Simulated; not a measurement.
**CH$_{5}$BOSi: molecular dynamics (part 1 of 2)**

- system: CH$_{5}$BOSi
- method: RKS revPBE/6-31G*

The geometry comes from this level: PBE0-D4/def2-TZVP. Figures and captions count atoms from 1; the log counts them from 0 in places.

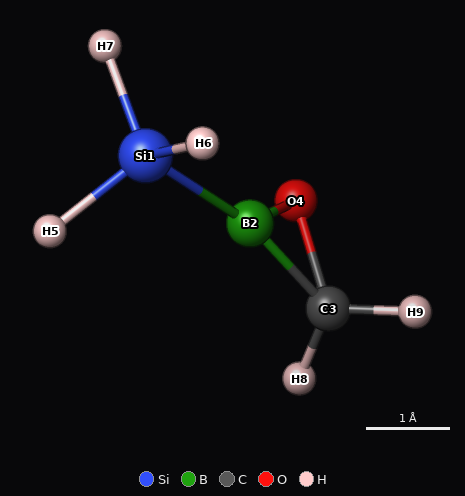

The input geometry (ball-and-stick view, seen at a tilt; atoms are numbered from 1 in the order of the input). Bond lengths as drawn: B–C 1.52 Å, B–O 1.33 Å, B–Si 2.00 Å, C–H 1.09 Å, C–O 1.49 Å and H–Si 1.49 Å.

Input file:
```yaml
crystal:
  periodic: [false, false, false]
  atoms:
    - {symbol: Si, position_ang: [-0.617385, 1.087473, -1.056798]}
    - {symbol: B, position_ang: [0.328716, -0.175071, 0.167853]}
    - {symbol: C, position_ang: [0.497714, -1.267563, 1.211091]}
    - {symbol: O, position_ang: [1.571538, -0.507490, 0.514891]}
    - {symbol: H, position_ang: [-1.460875, 0.302117, -1.997230]}
    - {symbol: H, position_ang: [-1.506896, 1.963952, -0.248590]}
    - {symbol: H, position_ang: [0.326411, 1.931491, -1.834164]}
    - {symbol: H, position_ang: [0.491210, -2.321561, 0.949474]}
    - {symbol: H, position_ang: [0.458167, -1.059647, 2.276273]}
basis:
  gaussian: {orbitals: "6-31G*"}
hamiltonian: {xc: {name: revPBE}}
md: {timestep: 0.5 fs, n_steps: 20, ensemble: nvt_langevin, temperature: 1500, initial_velocities: maxwell_boltzmann, friction: 0.01, seed: 172}
```

Command:
```bash
dft run in.yaml --threads 2 --pin off --events-out ev --progress --plain --max-ram 4352MiB
```

Log:
```
Functional definition: revPBE
  name "revPBE"
  cite "Zhang & Yang, Phys. Rev. Lett. 80, 890 (1998) doi:10.1103/PhysRevLett.80.890"
  cite "Perdew, Burke & Ernzerhof, Phys. Rev. Lett. 77, 3865 (1996) doi:10.1103/PhysRevLett.77.3865"
  parameter kappa = 1.245
  parameter beta = 0.06672455060314922
  exchange = pbe_x(kappa = kappa, mu = beta*pi^2/3)
  correlation = pbe_c(beta = beta)
869 factors; their error is unknown
mean field evaluation 1: about -11711.3086 eV, gradient 4.3e1 eV
mean field evaluation 2: about -11696.6134 eV, gradient 9.3e1 eV
mean field evaluation 4: about -11715.3730 eV, gradient 6.6e0 eV
mean field evaluation 8: about -11715.4756 eV, gradient 1.4e-1 eV
mean field evaluation 16: about -11715.3986 eV, gradient 9.9e-5 eV
mean field -11715.39859365 eV, -430.5329573343 hartree, gradient 1.2e-5 eV, S^2 0.000000; 0 other end points of the search recorded, 0 dependent functions left out
the calculation of the forces begins
reference -11715.39863203 eV, -430.5329587448 hartree; 19, 19 occupied and 55, 55 virtual orbitals, 869 factors
md step     0: t =     0.00 fs  T =  1333.3 K  F+E_penalty+E_count = -11715.39859365 eV  E_kin = 1.551120 eV  (27 SCF iters)
these checks for a lower state are left out or cut short: starts, cluster_reference, orbital_swaps, neighbouring_geometries, increment
869 factors; their error is unknown
mean field -11715.35518237 eV, -430.5313619992 hartree, gradient 1.0e-5 eV, S^2 0.000000; 0 other end points of the search recorded, 0 dependent functions left out
[... from here on the field's lines of each further geometry are left out, up to the last ...]
md step     1: t =     0.50 fs  T =  1305.8 K  F+E_penalty+E_count = -11715.35518237 eV  E_kin = 1.519048 eV  (30 SCF iters)
md step     2: t =     1.00 fs  T =  1201.8 K  F+E_penalty+E_count = -11715.25248426 eV  E_kin = 1.398050 eV  (31 SCF iters)
md step     3: t =     1.50 fs  T =  1218.7 K  F+E_penalty+E_count = -11715.11353988 eV  E_kin = 1.417725 eV  (30 SCF iters)
md step     4: t =     2.00 fs  T =  1078.6 K  F+E_penalty+E_count = -11714.98008216 eV  E_kin = 1.254772 eV  (30 SCF iters)
md step     5: t =     2.50 fs  T =  1033.8 K  F+E_penalty+E_count = -11714.88847771 eV  E_kin = 1.202682 eV  (31 SCF iters)
md step     6: t =     3.00 fs  T =   918.7 K  F+E_penalty+E_count = -11714.85005290 eV  E_kin = 1.068808 eV  (31 SCF iters)
md step     7: t =     3.50 fs  T =  1006.3 K  F+E_penalty+E_count = -11714.84291257 eV  E_kin = 1.170712 eV  (30 SCF iters)
md step     8: t =     4.00 fs  T =  1054.8 K  F+E_penalty+E_count = -11714.83567807 eV  E_kin = 1.227114 eV  (30 SCF iters)
md step     9: t =     4.50 fs  T =  1095.9 K  F+E_penalty+E_count = -11714.81761445 eV  E_kin = 1.274928 eV  (30 SCF iters)
md step    10: t =     5.00 fs  T =  1029.8 K  F+E_penalty+E_count = -11714.77727678 eV  E_kin = 1.198020 eV  (31 SCF iters)
md step    11: t =     5.50 fs  T =  1024.3 K  F+E_penalty+E_count = -11714.70804447 eV  E_kin = 1.191585 eV  (31 SCF iters)
md step    12: t =     6.00 fs  T =   883.8 K  F+E_penalty+E_count = -11714.61771477 eV  E_kin = 1.028207 eV  (31 SCF iters)
md step    13: t =     6.50 fs  T =   811.8 K  F+E_penalty+E_count = -11714.52087915 eV  E_kin = 0.944391 eV  (31 SCF iters)
md step    14: t =     7.00 fs  T =   744.6 K  F+E_penalty+E_count = -11714.42551393 eV  E_kin = 0.866211 eV  (30 SCF iters)
md step    15: t =     7.50 fs  T =   706.6 K  F+E_penalty+E_count = -11714.33495136 eV  E_kin = 0.822024 eV  (31 SCF iters)
md step    16: t =     8.00 fs  T =   613.3 K  F+E_penalty+E_count = -11714.25203467 eV  E_kin = 0.713468 eV  (31 SCF iters)
md step    17: t =     8.50 fs  T =   586.1 K  F+E_penalty+E_count = -11714.18621799 eV  E_kin = 0.681796 eV  (28 SCF iters)
md step    18: t =     9.00 fs  T =   554.1 K  F+E_penalty+E_count = -11714.15486547 eV  E_kin = 0.644602 eV  (31 SCF iters)
md step    19: t =     9.50 fs  T =   638.5 K  F+E_penalty+E_count = -11714.15786017 eV  E_kin = 0.742784 eV  (30 SCF iters)
the calculation of the forces begins
reference -11714.17405783 eV, -430.4879564730 hartree; 19, 19 occupied and 55, 55 virtual orbitals, 869 factors
869 factors; their error is unknown
mean field evaluation 192: about -11714.1740 eV, gradient 8.3e-3 eV
mean field -11714.17401912 eV, -430.4879550501 hartree, gradient 2.3e-5 eV, S^2 0.000000; 1 other end points of the search recorded, 0 dependent functions left out
the calculation of the forces begins
reference -11714.17405783 eV, -430.4879564730 hartree; 19, 19 occupied and 55, 55 virtual orbitals, 869 factors
md step    20: t =    10.00 fs  T =   638.3 K  F+E_penalty+E_count = -11714.17401912 eV  E_kin = 0.742608 eV  (28 SCF iters)
```

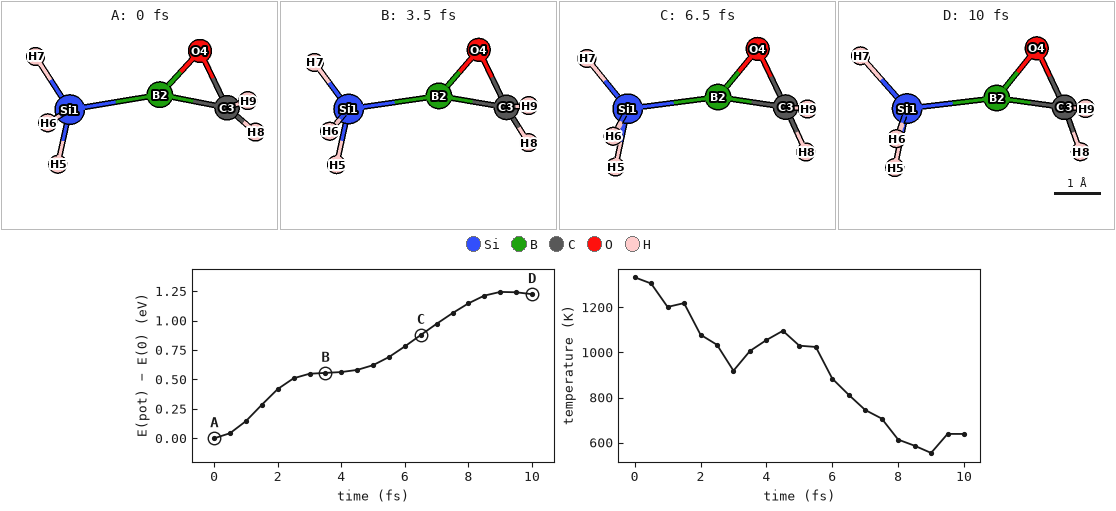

Frames of the molecular dynamics (ball-and-stick, seen at a tilt) above the curves, on which the letters mark them. The trajectory kept here has 21 frames over 10 fs. The temperature starts at 1333 K, ranges from 554 to 1333 K and averages 748 K over the second half. The potential energy ends 1.225 eV above its first value. After an unweighted best fit of the last frame on the first, the root-mean-square displacement is 0.23 Å, and H8 has moved furthest (0.40 Å).

```
Total energy: -11714.17405783 eV, -430.4879564730 hartree
Atom 0 at    -0.618577     1.169944    -0.979198 Å, force     0.087141     0.202435    -1.956959 eV/Å
Atom 1 at     0.235772    -0.196646     0.160704 Å, force     2.807623     0.534258     0.298179 eV/Å
Atom 2 at     0.483945    -1.307097     1.165556 Å, force    -2.449939    -1.254488    -1.398145 eV/Å
Atom 3 at     1.605823    -0.540693     0.419598 Å, force    -2.556815    -0.997713     0.208637 eV/Å
Atom 4 at    -1.632012     0.450066    -1.862111 Å, force     0.466670    -0.072095    -0.164448 eV/Å
Atom 5 at    -1.670761     1.643922    -0.070332 Å, force    -0.152838     1.117426     0.460662 eV/Å
Atom 6 at     0.263048     2.157592    -2.020866 Å, force    -1.096082    -1.058730     1.634112 eV/Å
Atom 7 at    -0.083211    -2.284225     0.775751 Å, force     2.235951     1.098439     0.409357 eV/Å
Atom 8 at     0.327325    -1.227229     2.235200 Å, force     0.658288     0.430468     0.508605 eV/Å
Dipole moment:    -0.233757    -0.023349     0.116827 e Å
```

Trajectory as extended XYZ (Å, eV, eV/Å), 21 frames, from step=0 to step=20:
```
9
Properties=species:S:1:pos:R:3:forces:R:3 step=0 time_fs=0.0 energy=-11715.39859 temperature=1333.3
Si   -0.6174    1.0875   -1.0568    0.1191  -0.0983   0.0967
B     0.3287   -0.1751    0.1679   -0.8806   0.4722  -0.4716
C     0.4977   -1.2676    1.2111   -0.4940  -0.3696   0.3393
O     1.5715   -0.5075    0.5149    1.4575   0.1375  -0.0942
H    -1.4609    0.3021   -1.9972   -0.1770  -0.1147  -0.1919
H    -1.5069    1.9640   -0.2486   -0.1852   0.1812   0.1192
H     0.3264    1.9315   -1.8342    0.1471   0.1927  -0.1792
H     0.4912   -2.3216    0.9495    0.0126  -0.4370  -0.0578
H     0.4582   -1.0596    2.2763    0.0004   0.0360   0.4395
9
Properties=species:S:1:pos:R:3:forces:R:3 step=1 time_fs=0.5 energy=-11715.35518 temperature=1305.8
Si   -0.6151    1.0917   -1.0543   -0.4562  -0.3438   0.6765
B     0.3258   -0.1776    0.1685   -0.7088   0.5212  -0.4320
C     0.4989   -1.2718    1.2068   -0.6028   0.6281   0.8879
O     1.5754   -0.5093    0.5100    1.2212  -0.0166  -0.0624
H    -1.4652    0.3165   -1.9857   -0.2398  -0.2104  -0.2872
H    -1.5302    1.9523   -0.2323   -0.0058   0.0839  -0.0035
H     0.2975    1.9169   -1.8210    0.5934   0.6199  -0.5263
H     0.4475   -2.3005    0.9521    0.1229  -1.3494  -0.3706
H     0.4445   -1.0738    2.2829    0.0757   0.0671   0.1177
9
Properties=species:S:1:pos:R:3:forces:R:3 step=2 time_fs=1.0 energy=-11715.25248 temperature=1201.8
Si   -0.6134    1.0956   -1.0521   -1.0794  -0.6246   1.2934
B     0.3227   -0.1795    0.1689   -0.5278   0.5576  -0.3776
C     0.5001   -1.2754    1.2025   -0.6571   1.5829   1.4717
O     1.5792   -0.5110    0.5049    0.9774  -0.1711  -0.0405
H    -1.4707    0.3308   -1.9756   -0.2951  -0.2965  -0.3718
H    -1.5537    1.9419   -0.2153    0.1861  -0.0176  -0.1378
H     0.2712    1.9036   -1.8076    1.0683   1.0826  -0.9126
H     0.4026   -2.2815    0.9550    0.1661  -2.2104  -0.6747
H     0.4313   -1.0877    2.2915    0.1615   0.0970  -0.2501
9
Properties=species:S:1:pos:R:3:forces:R:3 step=3 time_fs=1.5 energy=-11715.11354 temperature=1218.7
Si   -0.6117    1.0995   -1.0504   -1.7283  -0.9205   1.9092
B     0.3192   -0.1810    0.1695   -0.3529   0.5922  -0.3264
C     0.5007   -1.2790    1.1987   -0.6616   2.3351   1.9444
O     1.5824   -0.5127    0.4992    0.7384  -0.3287  -0.0161
H    -1.4778    0.3442   -1.9667   -0.3284  -0.3609  -0.4354
H    -1.5793    1.9317   -0.1969    0.3959  -0.1236  -0.2876
H     0.2473    1.8946   -1.7956    1.5276   1.5411  -1.2987
H     0.3566   -2.2665    0.9562    0.1573  -2.8600  -0.9177
H     0.4187   -1.0999    2.2995    0.2520   0.1254  -0.5717
9
Properties=species:S:1:pos:R:3:forces:R:3 step=4 time_fs=2.0 energy=-11714.98008 temperature=1078.6
Si   -0.6102    1.1040   -1.0485   -2.2975  -1.1931   2.4110
B     0.3147   -0.1822    0.1697   -0.1444   0.6091  -0.2483
C     0.5015   -1.2825    1.1955   -0.6804   2.6832   2.2280
O     1.5854   -0.5143    0.4933    0.4815  -0.4757  -0.0026
H    -1.4855    0.3542   -1.9579   -0.3338  -0.3924  -0.4688
H    -1.6037    1.9217   -0.1783    0.5867  -0.2077  -0.4254
H     0.2271    1.8913   -1.7878    1.8907   1.9193  -1.6158
H     0.3094   -2.2577    0.9555    0.1555  -3.1087  -1.0581
H     0.4075   -1.1129    2.3061    0.3417   0.1659  -0.8200
9
Properties=species:S:1:pos:R:3:forces:R:3 step=5 time_fs=2.5 energy=-11714.88848 temperature=1033.8
Si   -0.6091    1.1089   -1.0463   -2.6741  -1.3675   2.7233
B     0.3094   -0.1835    0.1692    0.0856   0.6187  -0.1611
C     0.5026   -1.2854    1.1927   -0.7915   2.5273   2.2921
O     1.5879   -0.5159    0.4877    0.2245  -0.5982   0.0041
H    -1.4925    0.3616   -1.9498   -0.3270  -0.4047  -0.4831
H    -1.6247    1.9104   -0.1601    0.7375  -0.2551  -0.5356
H     0.2113    1.8934   -1.7869    2.0822   2.1415  -1.7926
H     0.2628   -2.2559    0.9529    0.2303  -2.8892  -1.0778
H     0.3961   -1.1270    2.3100    0.4325   0.2272  -0.9694
9
Properties=species:S:1:pos:R:3:forces:R:3 step=6 time_fs=3.0 energy=-11714.85005 temperature=918.7
Si   -0.6084    1.1135   -1.0439   -2.8469  -1.3849   2.8108
B     0.3037   -0.1843    0.1686    0.3206   0.6094  -0.0821
C     0.5035   -1.2875    1.1903   -1.0223   1.9641   2.1461
O     1.5901   -0.5171    0.4819   -0.0258  -0.6969   0.0200
H    -1.5001    0.3679   -1.9438   -0.2987  -0.3954  -0.4692
H    -1.6425    1.8984   -0.1420    0.8602  -0.2795  -0.6302
H     0.2010    1.9007   -1.7929    2.0699   2.1684  -1.7911
H     0.2180   -2.2611    0.9482    0.4193  -2.2804  -0.9880
H     0.3833   -1.1401    2.3100    0.5239   0.2953  -1.0163
9
Properties=species:S:1:pos:R:3:forces:R:3 step=7 time_fs=3.5 energy=-11714.84291 temperature=1006.3
Si   -0.6078    1.1180   -1.0413   -2.8453  -1.2545   2.6790
B     0.2979   -0.1847    0.1680    0.5670   0.5813  -0.0091
C     0.5040   -1.2891    1.1881   -1.3372   1.2402   1.9092
O     1.5925   -0.5182    0.4762   -0.2863  -0.7773   0.0401
H    -1.5098    0.3742   -1.9399   -0.2379  -0.3577  -0.4226
H    -1.6569    1.8858   -0.1231    0.9605  -0.2859  -0.7134
H     0.1970    1.9135   -1.8039    1.8707   2.0062  -1.6141
H     0.1742   -2.2707    0.9420    0.6974  -1.5065  -0.8404
H     0.3703   -1.1517    2.3085    0.6112   0.3543  -1.0287
```

The run behind this (9 atoms in its input) took 20 s of wall time on 2 threads of Arm Neoverse V2. The host was shared, and the program was a development build.
